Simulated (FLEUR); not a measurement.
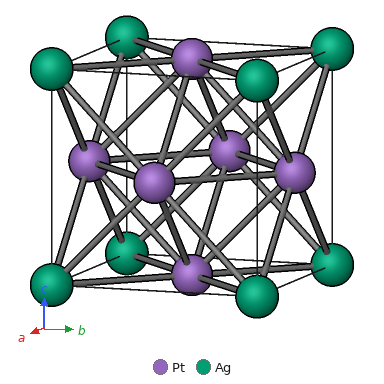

System: AgPt₃, space group Pm-3m (No. 221). The picture shows the conventional cell.

The given structure:
```xyz
4
Lattice="3.9000 0.0000 0.0000 0.0000 3.9000 0.0000 0.0000 0.0000 3.9000" Properties=species:S:1:pos:R:3 pbc="T T T"
Pt    1.9500    1.9500    0.0000
Pt    1.9500    0.0000    1.9500
Pt    0.0000    1.9500    1.9500
Ag    0.0000    0.0000    0.0000
```

Computed with FLEUR MaX-R8.1 (later development tree): all-electron LAPW DFT, no spin polarisation; energies at scaled volumes of the given cell, shape and fractions fixed, counted from the fit's minimum, third-order Birch-Murnaghan fit. Level: r2SCAN.

k mesh 7×7×7; occupations Fermi–Dirac; smearing width 0.05 eV; potentials all electron; program settings basis FLAPW, kmax 4.19 1/bohr.

What does the calculation give for the energy against volume? The volume takes the values 13.94, 14.24, 14.83, 15.42, 15.72 Å³/atom.

A third-order Birch–Murnaghan fit gives V0 = 15.62 Å³/atom, B0 = 229 GPa and B′ = 4.9. The energy falls from 161 meV/atom at volume 13.94 Å³/atom to 0 meV/atom at 15.72 Å³/atom.

```tsv
volume (Å³/atom)	energy (meV/atom)
13.94	161
14.24	105
14.83	31
15.42	2
15.72	0
```

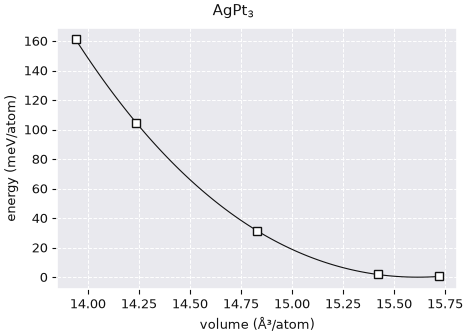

Note: spin-orbit coupling left out, heavy elements.
